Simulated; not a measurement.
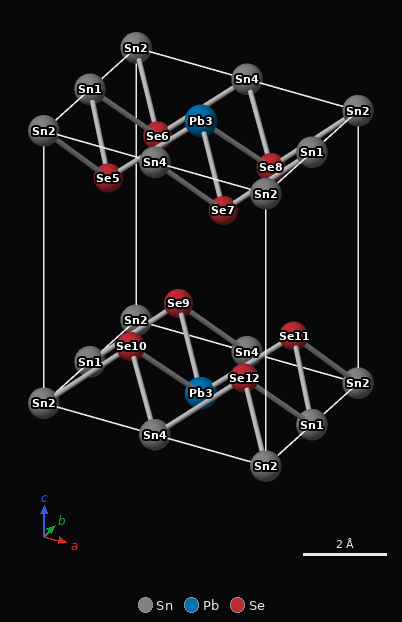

Fig. 1: The structure (ball-and-stick view of the cell of the calculation, set on other vectors, seen slightly off an axis; atoms are numbered from 1 in the order of the input). An atom can appear more than once, as a periodic image. Near neighbours in the periodic cell (some may lie outside the picture): Sn has 6 Se at 2.74 to 2.77 Å; Pb has 6 Se at 2.85 Å; Se has 1 Pb at 2.85 Å and 2 Sn at 2.74 Å; Se has 3 Sn at 2.77 Å.

Sn₃PbSe₈: single-point calculation

- system: Sn₃PbSe₈ (P-3m1, 12 atoms in the cell)
- method: DFT, PBE, plane waves, PAW, no spin polarisation

The structure derives from a Materials Project entry. Figures and captions count atoms from 1; the log counts them from 0 in places.

### Input file
```yaml
crystal:
  lattice:
    - [0.0, 0.0, -6.8430953282]
    - [-7.8136077054, 0.0, 0.0]
    - [3.9068038527, 6.7667827681, 0.0]
  atoms:
    - { symbol: Sn, position: [0.0, 0.5, 0.0] }
    - { symbol: Sn, position: [0.0, 0.0, 0.0] }
    - { symbol: Pb, position: [0.0, 0.5, 0.5] }
    - { symbol: Sn, position: [0.0, 0.0, 0.5] }
    - { symbol: Se, position: [0.2368127498, 0.3271810672, 0.1543621343] }
    - { symbol: Se, position: [0.2339184409, 0.8333333333, 0.1666666667] }
    - { symbol: Se, position: [0.2368127498, 0.3271810672, 0.6728189328] }
    - { symbol: Se, position: [0.2368127498, 0.8456378657, 0.6728189328] }
    - { symbol: Se, position: [0.7631872502, 0.6728189328, 0.3271810672] }
    - { symbol: Se, position: [0.7631872502, 0.1543621343, 0.3271810672] }
    - { symbol: Se, position: [0.7631872502, 0.6728189328, 0.8456378657] }
    - { symbol: Se, position: [0.7660815591, 0.1666666667, 0.8333333333] }
basis:
  ecutwfc: 420
kpoints:
  mp_grid: { grid: [6, 6, 6] }
hamiltonian:
  xc: pbe
scf:
  occupations: { method: gaussian, width: 0.3 }
  convergence: { dr2_threshold: 1.0e-08 }
output:
  forces: true
  eigenvalues: true
  stress: true
```

Launched with:
```bash
dft run input.yaml --threads 2 --pin off --max-ram 5120MiB --backend cpu --events-out ev --progress --plain --runs-dir out
```

### What the program printed
```
Warning: output.stress: scf.convergence.dr2_threshold = 1e-8 eV is looser than the 1.2e-9 eV advised for a printed stress (1e-10 eV for each atom of the cell: 12). What an SCF threshold leaves in a stress goes as its square root, and in the free energy as the threshold itself, and one threshold admits the most on a small cell: of the crystals measured, under no hybrid functional and no lock of the moments, on runs that ended without the residual-converged pass, on stresses that held no estimate of that error, the worst erred by over 100 MPa in a component at 1e-7 eV an atom and by under 5 at 1e-10. Set scf.convergence.dr2_threshold to 1.2e-9 eV or tighter. The threshold is an SCF's pass mark: one that does not reach it within its budget of iterations ends unconverged, or closes short of it on a stop that the run arms, and scf.convergence.dr2_threshold's page says what that costs each kind of run
Engine: dft, aarch64-unknown-linux-gnu
Pseudopotentials: kind: paw
Pseudopotential: Sn, paw, valence charge 14, recommended cutoff 420 eV (normal), Sn.paw
Pseudopotential: Pb, paw, valence charge 14, recommended cutoff 420 eV (normal), Pb.paw
Pseudopotential: Se, paw, valence charge 16, recommended cutoff 420 eV (normal), Se.paw
Functional definition: PBE
  parameter kappa = 0.804
  parameter beta = 0.06672455060314922
  exchange = pbe_x(kappa = kappa, mu = beta*pi^2/3)
  correlation = pbe_c(beta = beta)
Crystal: 12 atoms, lattice volume = 361.815 Å³
Basis set: ecut = 420 eV, 7085 PW (Γ), exchange–correlation on 96×108×108 points (8 copies of the dense FFT grid, shifted against one another)
Bands: 111, of which v1, the nominal top of the filled ones, is band 92 counted from 1 (91 counted from 0)
Symmetry: 12 space group operations
Space group: P-3m1 (ITA 164), of the structure as read, at distance tolerance 7.1e-5 Å
k-points: 34 of 216
Non-local potential: Sn, projectors of the file, l = 0: 2, l = 1: 2, l = 2: 2, l = 3: 2
Non-local potential: Pb, projectors of the file, l = 0: 2, l = 1: 2, l = 2: 2, l = 3: 2
Non-local potential: Se, projectors of the file, l = 0: 2, l = 1: 2, l = 2: 3, l = 3: 1
PAW form: soft (Blöchl's): semilocal exchange-correlation on the pseudo side does not see the compensation charge
PAW one-centre angular grid: Sn, 590 points (default); XC on 64 Gauss nodes
PAW one-centre angular grid: Pb, 590 points (default); XC on 64 Gauss nodes
PAW one-centre angular grid: Se, 590 points (default); XC on 64 Gauss nodes
Initial density: superposition of atomic densities (neutral atoms: chi_scale 0, normalization atom), corrected by the library's trained network
Initial wavefunctions: pseudopotential atomic-orbital guess
Functional: x = pbe(κ = 0.804, μ = 0.2195149727645171), c = pbe(β = 0.06672455060314922)
SCF iter   1: F=—  HF=-73734.847567 eV  |F-HF|=—  |Δ(HF+E_count)|=         —  Δρ=1.63e-3  dr2=1.72e-2  ethr=1.77e-3  ⟨swp⟩=7.1  Hψ=14541  notcnv=0
preconditioner: auto → LDOS  [metal: Δε(μ)=0.128 eV  Ē_g=15.181 eV  σ=0.300 eV  W_gap=0.23  n_scr=70 (ndim 8)  ℏωp=19.9 eV  f_vac=0.170  D(μ)=2.28/eV (n_scr^D=8)  β→1.0]
SCF iter   2: F=—  HF=-73734.854357 eV  |F-HF|=—  |Δ(HF+E_count)|=   6.79e-3  Δρ=1.54e-3  dr2=4.15e-2  ethr=9.37e-6  ⟨swp⟩=2.1  Hψ=7475  notcnv=0
SCF iter   3: F=—  HF=-73734.844243 eV  |F-HF|=—  |Δ(HF+E_count)|=   1.01e-2  Δρ=3.75e-4  dr2=1.80e-3  ethr=9.37e-6  ⟨swp⟩=3.3  Hψ=7063  notcnv=0
SCF iter   4: F=—  HF=-73734.843838 eV  |F-HF|=—  |Δ(HF+E_count)|=   4.05e-4  Δρ=1.19e-4  dr2=1.13e-4  ethr=9.78e-7  ⟨swp⟩=2.0  Hψ=5204  notcnv=0
SCF iter   5: F=—  HF=-73734.843799 eV  |F-HF|=—  |Δ(HF+E_count)|=   3.88e-5  Δρ=1.69e-5  dr2=7.47e-7  ethr=6.16e-8  ⟨swp⟩=2.0  Hψ=5211  notcnv=0
SCF iter   6: F=—  HF=-73734.843971 eV  |F-HF|=—  |Δ(HF+E_count)|=   1.71e-4  Δρ=6.36e-6  dr2=1.74e-7  ethr=4.06e-10  ⟨swp⟩=2.0  Hψ=6849  notcnv=0
SCF iter   7: F=—  HF=-73734.843971 eV  |F-HF|=—  |Δ(HF+E_count)|=   3.99e-9  Δρ=1.65e-6  dr2=1.60e-8  ethr=9.44e-11  ⟨swp⟩=2.0  Hψ=6567  notcnv=0
SCF iter   8: F=-73734.843971 eV  HF=-73734.843971 eV  |F-HF|=9.75e-10  |Δ(HF+E_count)|=   2.71e-9  Δρ=5.75e-7  dr2=2.37e-9  ethr=5.43e-12  ⟨swp⟩=9.3  Hψ=15866  notcnv=0
SCF 1 converged in 8 iterations: F = -73734.843971 eV  dr2 = 2.37e-9
  greatest PAW one-centre occupation: 1.000 electrons in one spin orbital (limit 2), on the Se atom at site 8 (counted from 0), in its partial waves of l = 2
```

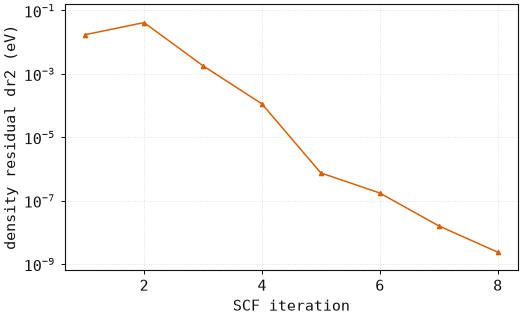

Fig. 2: Convergence of the self-consistent field: density residual dr2 against the SCF iteration. The residual comes down, with one marked jump up, by a factor of about 2.5, at step 2.

```
SCF converged after 8 iterations
Free energy (F): -73734.843971 eV
Harris-Foulkes:  -73734.843971 eV  (|F-HF|=9.75e-10)
Internal energy: -73734.740808 eV  (E = F + TS)
E sigma→0 (E₀):  -73734.792389 eV
Entropy (-TS):   -0.103163 eV (-8.597 meV/atom)
Fermi energy:    6.321925 eV
--- Per-component energies (eV) ---
  E_band       = -3723.366149
  E_kinetic    = 1793.140539
  E_local      = -27367.131814  (includes V_loc(G=0)·N_el)
  E_nonlocal   = -4506.360708
  E_hartree    = 13615.869020
  E_xc         = -2192.326786
  E_vxc        = -1194.458652  (∫ρ·V_xc dr)
  E_paw        = -38124.648891  (= ΣΔE_a)
  E_vpaw       = 319.710326  (= ΣTr[D̂ρ^β])
  E_aug_tail   = -0.004700  (compensation charges beyond the density's cutoff)
  E_ewald      = -16953.277468
  E_smearing   = -0.103163  (= −TS)
  E_closure    = -0.000000  (closes the sum)
  Σ components = -73734.843971   (vs F -73734.843971, Δ=0.00e0)
--- Forces (eV/Å), atoms counted from 1 ---
  atom   1  Sn    -0.00000000     0.00000000     0.00000000
  atom   2  Sn    -0.00000000    -0.00000000     0.00000000
  atom   3  Pb     0.00000000     0.00000000     0.00000000
  atom   4  Sn     0.00000000     0.00000000     0.00000000
  atom   5  Se     0.00000000    -0.06926363    -0.02780549
  atom   6  Se     0.00000000    -0.00000000     0.01397603
  atom   7  Se     0.05998407     0.03463182    -0.02780549
  atom   8  Se    -0.05998407     0.03463182    -0.02780549
  atom   9  Se    -0.05998407    -0.03463182     0.02780549
  atom  10  Se     0.05998407    -0.03463182     0.02780549
  atom  11  Se    -0.00000000     0.06926363     0.02780549
  atom  12  Se    -0.00000000     0.00000000    -0.01397603
  max |Σ_I F_I| component: 1.85e-17 eV/Å
--- Stress (GPa, compression-positive) ---
        0.027913       0.000000       0.000000
       -0.000000       0.027913      -0.000000
        0.000000      -0.000000       0.137046
  P = ⅓ Tr σ = 0.0643 GPa (0.643 kbar)
--- Band table (eV; the first three rows and the last of 34) ---
  k-point 0: bands = ["-40.6200", "-40.6199", "-40.6198", "-40.6198", "-40.6198", "-40.6198", "-40.6194", "-40.6194", "-40.6194", "-40.6194", "-40.6190", "-40.6190", "-40.5957", "-40.5957", "-40.5957", "-40.5955", "-40.5955", "-40.5955", "-40.5882", "-40.5881", "-40.5881", "-40.5881", "-40.5880", "-40.5880", "-40.5824", "-40.5824", "-40.5823", "-40.5823", "-40.5810", "-40.5809", "-40.5808", "-40.5808", "-40.5807", "-40.5807", "-40.5507", "-40.5507", "-40.5507", "-40.5507", "-40.5389", "-40.5389", "-15.0747", "-15.0595", "-15.0595", "-15.0281", "-15.0281", "-15.0198", "-15.0124", "-15.0107", "-15.0107", "-14.9988", "-14.9920", "-14.9920", "-14.9861", "-14.9800", "-14.9800", "-10.2712", "-10.2712", "-10.1599", "-10.1599", "-10.1424", "-7.2240", "-5.9215", "-5.8269", "-5.8063", "-5.8063", "-5.4268", "-5.4084", "-5.4084", "-1.5185", "-0.7547", "-0.7547", "0.2346", "2.0143", "2.0143", "2.1317", "3.6493", "3.6493", "3.6900", "3.8930", "4.0025", "4.0025", "5.1870", "5.1870", "5.2251", "5.6267", "5.6267", "5.6295", "5.7565", "5.8373", "5.8373", "6.0105", "6.0105", "6.2761", "7.0076", "7.1848", "7.1848", "9.1505", "9.8862", "9.8862", "9.9242", "10.7050", "10.7050", "11.4335", "11.5678", "11.5678", "11.7686", "11.7686", "11.8244", "12.2687", "12.2688", "12.4103"]
  k-point 1: bands = ["-40.6200", "-40.6199", "-40.6198", "-40.6198", "-40.6198", "-40.6198", "-40.6194", "-40.6194", "-40.6194", "-40.6194", "-40.6190", "-40.6190", "-40.5957", "-40.5957", "-40.5956", "-40.5956", "-40.5955", "-40.5955", "-40.5882", "-40.5881", "-40.5881", "-40.5881", "-40.5880", "-40.5880", "-40.5824", "-40.5824", "-40.5823", "-40.5823", "-40.5810", "-40.5809", "-40.5808", "-40.5808", "-40.5807", "-40.5807", "-40.5507", "-40.5507", "-40.5507", "-40.5507", "-40.5389", "-40.5389", "-15.0718", "-15.0591", "-15.0566", "-15.0304", "-15.0276", "-15.0214", "-15.0112", "-15.0108", "-15.0100", "-14.9982", "-14.9929", "-14.9921", "-14.9882", "-14.9819", "-14.9803", "-10.2719", "-10.2713", "-10.1599", "-10.1599", "-10.1423", "-7.1622", "-6.0029", "-5.8761", "-5.8284", "-5.8271", "-5.4101", "-5.3868", "-5.3859", "-1.4618", "-0.7330", "-0.6427", "0.2297", "2.1028", "2.1362", "2.2195", "3.5871", "3.6291", "3.6743", "3.7366", "3.8120", "4.0409", "4.8935", "5.2043", "5.2632", "5.3518", "5.4045", "5.4723", "5.5691", "5.6611", "5.7793", "5.8493", "6.0897", "6.5272", "7.2970", "7.3599", "7.4928", "9.5441", "9.9472", "10.2531", "10.2807", "10.4758", "10.8351", "11.3543", "11.4387", "11.5548", "11.8296", "12.0046", "12.0094", "12.2920", "12.3080", "12.3977"]
  k-point 2: bands = ["-40.6199", "-40.6199", "-40.6198", "-40.6198", "-40.6198", "-40.6198", "-40.6194", "-40.6194", "-40.6194", "-40.6193", "-40.6191", "-40.6190", "-40.5957", "-40.5957", "-40.5956", "-40.5956", "-40.5956", "-40.5955", "-40.5882", "-40.5881", "-40.5881", "-40.5881", "-40.5880", "-40.5880", "-40.5824", "-40.5823", "-40.5823", "-40.5823", "-40.5809", "-40.5809", "-40.5808", "-40.5808", "-40.5808", "-40.5807", "-40.5507", "-40.5507", "-40.5507", "-40.5507", "-40.5389", "-40.5389", "-15.0647", "-15.0579", "-15.0492", "-15.0368", "-15.0288", "-15.0243", "-15.0116", "-15.0075", "-15.0069", "-14.9963", "-14.9953", "-14.9938", "-14.9921", "-14.9867", "-14.9806", "-10.2733", "-10.2715", "-10.1600", "-10.1599", "-10.1422", "-6.9814", "-6.3440", "-5.8812", "-5.8666", "-5.7403", "-5.4493", "-5.3692", "-5.3467", "-1.3616", "-0.6869", "-0.3552", "0.1888", "2.3337", "2.3866", "2.5308", "3.1930", "3.2625", "3.7189", "3.7243", "3.8389", "3.9618", "4.2418", "4.8103", "4.9455", "4.9914", "5.0104", "5.4705", "5.4741", "5.5973", "5.7231", "5.9065", "6.1366", "6.8929", "7.5653", "7.6254", "7.9999", "9.7460", "10.0037", "10.7740", "11.0040", "11.1071", "11.1570", "11.3852", "11.4033", "11.5516", "11.8290", "12.2236", "12.2316", "12.4184", "12.5675", "12.6021"]
  k-point 33: bands = ["-40.6199", "-40.6199", "-40.6198", "-40.6198", "-40.6198", "-40.6198", "-40.6194", "-40.6194", "-40.6193", "-40.6193", "-40.6191", "-40.6191", "-40.5957", "-40.5956", "-40.5956", "-40.5956", "-40.5956", "-40.5955", "-40.5881", "-40.5881", "-40.5881", "-40.5880", "-40.5880", "-40.5880", "-40.5823", "-40.5823", "-40.5823", "-40.5823", "-40.5809", "-40.5809", "-40.5808", "-40.5808", "-40.5807", "-40.5807", "-40.5507", "-40.5507", "-40.5507", "-40.5507", "-40.5389", "-40.5389", "-15.0564", "-15.0511", "-15.0511", "-15.0365", "-15.0365", "-15.0268", "-15.0111", "-15.0030", "-15.0030", "-14.9997", "-14.9997", "-14.9925", "-14.9908", "-14.9908", "-14.9836", "-10.2732", "-10.2732", "-10.1601", "-10.1601", "-10.1421", "-6.4948", "-6.4948", "-6.4424", "-5.6106", "-5.6106", "-5.5713", "-5.4533", "-5.4533", "-1.3503", "-0.4560", "0.0459", "0.0459", "2.5556", "2.5556", "2.9011", "3.1216", "3.1216", "3.1832", "3.6300", "3.6419", "3.6419", "4.5163", "4.5163", "4.6259", "5.2995", "5.2995", "5.3431", "5.4039", "5.4864", "5.4864", "5.5677", "5.5677", "7.3712", "8.0769", "8.1019", "8.1019", "10.5696", "10.5775", "10.5775", "10.7277", "10.7277", "11.4435", "11.4796", "11.4796", "11.5567", "11.7173", "11.7173", "12.1875", "12.8251", "12.8996", "12.8996"]
```

### Summary

| quantity | value |
| --- | --- |
| outcome | converged |
| space group (tolerance 0.01 Å) | P-3m1 (164) |
| electrons treated | 184 |
| free energy | −73734.8440 eV |
| Fermi energy | 6.322 eV |
| gap on the k-point mesh | none (metallic) |
| pressure | 0.06 GPa |
| largest force (length of the vector) | 0.075 eV/Å |
| hardware | 2 threads of Arm Neoverse V2, 24 GiB of memory available, shared host |
| wall time | 39 s (CPU time 77 s) |
| peak memory | 1.3 GiB |

### Remarks

Settings chosen away from the usual ones: scf.convergence.dr2_threshold set to 1e-08; scf.occupations.width set to 0.3 (from 0.1). These settings are looser than, or depart from, a standard set-up, so the numbers are not reference values for this system. Warnings of the run: the SCF threshold is looser than advised for the printed stress. Spin–orbit coupling is left out, which matters for Pb.
